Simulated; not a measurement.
# Formation energy and levels of the self-interstitial O_i (4-fold void) in In2O3 (R-3c), part 2 of 2

Charge states of O_i (4-fold void) in In2O3 (R-3c), set against the band edges. Model: a cell of 80 host atoms with 1 O put in.

Place-levels on r2SCAN runs: charge-transition levels and formation energies with image-charge correction and potential alignment at the atomic sites; PAW set soft_1.

So far. Step 3 (Placing the levels, r2SCAN): Under r2SCAN the gap is 1.80 eV, (+1/0) 0.40, (0/−1) 2.30 (outside the gap), (−1/−2) 1.87 (outside the gap) eV.

## (4) Effect of the sampling

The relaxations' own energies give the levels at their sampling, for comparison.

Contents of levels.relax_mesh.yaml:

```yaml
host:
  run: host.relax.run
states: [qm2.relax.run, qm2_M2.relax.run, qm1_M1.relax.run, q0.relax.run, q0_M2.relax.run, qp1_M1.relax.run]
chemical_potentials:
  O:
    energy: -565.989614
    dataset: <sha256 of the dataset>
```

On the command line:

```bash
$ dft place-levels levels.relax_mesh.yaml -- --threads 10 --pin off --max-ram 37683MiB
```

Numbers of over 12 decimals in the logs are rounded to 6 here.

Output:

```text
(+1/0) 0.391 eV above the valence edge, 1.405 eV under the conduction edge
(0/-1) 2.295 eV above the valence edge, in the conduction band; not on the lower envelope
(-1/-2) 1.841 eV above the valence edge, in the conduction band; not on the lower envelope
[...]
formation energy of charge +1: +1.411 eV with the Fermi level at the valence edge
formation energy of charge 0: +1.802 eV with the Fermi level at the valence edge
formation energy of charge -1: +4.097 eV with the Fermi level at the valence edge
formation energy of charge -2: +5.938 eV with the Fermi level at the valence edge
  edges by r2scan, gap 1.795 eV; the host is sampled to repeats of 11.02 Å
[... the lines on each state left out ...]
```

Elapsed: 0.17 s, on 10 threads of AMD EPYC 7R13 (Zen 3), shared host.

Levels between neighbouring charges, in eV above the valence top:

```csv
,gap (eV),(+1/0),(0/−1),(−1/−2)
"one point at (¼, ¼, ¼)",1.80,0.39,2.29,1.84
a 2×2×2 shifted mesh,1.80,0.40,2.30,1.87
```

Going from one point at (¼, ¼, ¼) to a 2×2×2 shifted mesh moves the levels that carry no band-filling term by up to 0.03 eV and formation energies against the elements by up to 0.06 eV.

## (5) place-levels, PBEsol

PBEsol on the same structure is run to see how far the result rests on the functional, though not on the errors that semilocal functionals share; the sampling changes too, to one point at (¼, ¼, ¼), so differences hold both changes.

Contents of qm2.pbesol/input.yaml:

```yaml
crystal:
  checkpoint: "../qm2.relax.run"
  host: checkpoint
total_charge: -2
basis:
  ecutwfc: 420
  xc_grid: 2
hamiltonian:
  xc: pbesol
  pseudopotentials: { kind: paw, paw: { folder: soft_1 }, xc_functional: pbe }
kpoints:
  mp_grid: { grid: [1, 1, 1], shift: [0.25, 0.25, 0.25] }
scf:
  occupations: { method: fermi_dirac, width: 0.01 }
  max_iter: 100
output:
  forces: true
  eigenvalues: true
  charged_corrections:
    epsilon: [5.22, 5.22, 4.98]
    static_epsilon: [12.14, 12.14, 15.15]
    defect_position: [0.232823, 0.310221, 0.176441]
  eigenstates: { localisation: true }
  populations: true
checkpoint:
  write: "../qm2.pbesol.run"
  compress: false
  write_wavefunctions: false
  write_every: 100000
```

Elapsed: 4.4 s, on 1 × NVIDIA H100 80GB HBM3 with 10 threads; peak memory 1.4 GiB; 8.9 s of CPU time.

Contents of levels.pbesol.yaml:

```yaml
host:
  run: host.pbesol.run
states: [qm2.pbesol.run, qm2_M2.pbesol.run, qm1_M1.pbesol.run, q0.pbesol.run, q0_M2.pbesol.run, qp1_M1.pbesol.run]
geometry_from:
  qm2.pbesol.run: qm2.relax.run
  qm2_M2.pbesol.run: qm2_M2.relax.run
  qm1_M1.pbesol.run: qm1_M1.relax.run
  q0.pbesol.run: q0.relax.run
  q0_M2.pbesol.run: q0_M2.relax.run
  qp1_M1.pbesol.run: qp1_M1.relax.run
  host.pbesol.run: host.relax.run
chemical_potentials:
  O:
    energy: -558.291301
    dataset: <sha256 of the dataset>
```

On the command line:

```bash
$ dft place-levels levels.pbesol.yaml -- --threads 10 --pin off --max-ram 37683MiB
```

Output:

```text
(+1/0) 0.308 eV above the valence edge, 0.807 eV under the conduction edge
(0/-1) 2.149 eV above the valence edge, in the conduction band; not on the lower envelope
(-1/-2) 1.489 eV above the valence edge (+1.503 eV without the band-filling correction), in the conduction band; not on the lower envelope
[...]
formation energy of charge +1: +1.360 eV with the Fermi level at the valence edge
formation energy of charge 0: +1.668 eV with the Fermi level at the valence edge
formation energy of charge -1: +3.817 eV with the Fermi level at the valence edge
formation energy of charge -2: +5.306 eV with the Fermi level at the valence edge
  edges by pbesol, gap 1.115 eV; the host is sampled to repeats of 11.02 Å
[... the lines on each state left out ...]
```

Elapsed: 0.33 s, on 10 threads.

Under PBEsol the gap is 1.11 eV, (+1/0) 0.31, (0/−1) 2.15 (outside the gap), (−1/−2) 1.49 (outside the gap) (with band filling) eV.

## (6) The ladder

Levels between neighbouring charges, in eV above each run's own valence top:

```csv
,gap (eV),(+1/0),(0/−1),(−1/−2),GPU time a state at this stage (restarts are quicker than cold starts)
"r2SCAN, 2×2×2 shifted mesh",1.80,0.40,2.30,1.87,14 s
"PBEsol on r2SCAN structures, (¼, ¼, ¼)",1.11,0.31,2.15,1.49,6.8 s
```

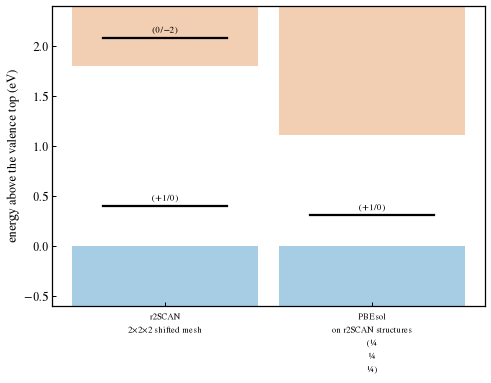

Levels between stable charges at each rung, each against its own band edges (shaded).

## (7) What came out

| Property | Result |
| --- | --- |
| gap of the host | 1.80 eV (r2SCAN) |
| level (plus 1/0) | 0.40 eV above the valence top |
| level (0/minus 1) | 2.30 eV above the valence top, past the conduction bottom, not a change between lowest states |
| level (minus 1/minus 2) | 1.87 eV above the valence top, past the conduction bottom, not a change between lowest states |
| lowest of the charges placed, just above the valence top (0.02 eV) | +1 |
| lowest of the charges placed, just below the conduction bottom (0.02 eV) | 0 |
| lowest formation energy at mid-gap of the charges run, In-rich | 4.87 eV |
| lowest formation energy at mid-gap of the charges run, O-rich | 1.83 eV |

Of the charges placed (−2, −1, 0 and +1), the lowest changes at 0.40 eV (+1/0) above the valence top, in a gap of 1.80 eV. Charges above +1 were not placed, so these runs say nothing of levels that involve them. States placed: +1 at 1 μB; 0 at 0 μB and 2 μB; −1 at 1 μB; −2 at 0 μB and 2 μB. Other spin states or structures, where not listed, weren't placed. At charge −2, −1, 0 and +1 the atom put in ends up to 1.4 Å from its starting place, so the name tells the start alone and the levels can join different sites. Going from one point at (¼, ¼, ¼) to a 2×2×2 shifted mesh moves the levels that carry no band-filling term by up to 0.03 eV and formation energies against the elements by up to 0.06 eV. The program doubts the alignment of potentials for at least one state, a sign that the cell is small. Keep in mind: r2SCAN makes the gap too small and tends to spread out bound carriers; where a gas molecule sets a chemical potential or the host's formation energy, its binding is uncorrected; spin–orbit coupling, which can matter with heavy atoms, is left out.

Comparison with the measured values:

| quantity | measured | PBEsol | r2SCAN |
| --- | --- | --- | --- |
| band gap (least gap of the host; the measured gap is an optical one, which needn't be the least gap) (eV) | 3.08 | 1.11 (-1.97 eV) | 1.80 (-1.28 eV) |

Measured values from pmc:11650617 (2024).

How well it matches: For the band gap, of the levels listed nearest comes r2SCAN (-1.28 eV) and farthest PBEsol (-1.97 eV). Local and semilocal functionals usually give gaps below the measured ones. An optical gap can lie under the band gap by the exciton's binding. Spin-orbit coupling, left out here, can change the gap with such heavy elements. Zero-point and thermal motion shift the measured gap.

[Logs are printed without paths, hosts, clocks, repeated set-up lines and the standing remarks that a program may print on its own settings, such as how far it seeks lower states.]

[Hosts, paths, dates, database ids (printed as entryN), source tags and the programs' standing remarks are cut or masked in the printed files.]

[Where a table of states has a column of steps, it counts the stored structures, which are thinned; the runs took as many ionic steps or more.]

[A defect's name tells the site on which it was built; relaxed atoms can leave that site.]

[For some hosts the program warned that the k-mesh of the response run may be too coarse for force constants and the static dielectric constant; such warnings are not shown here.]
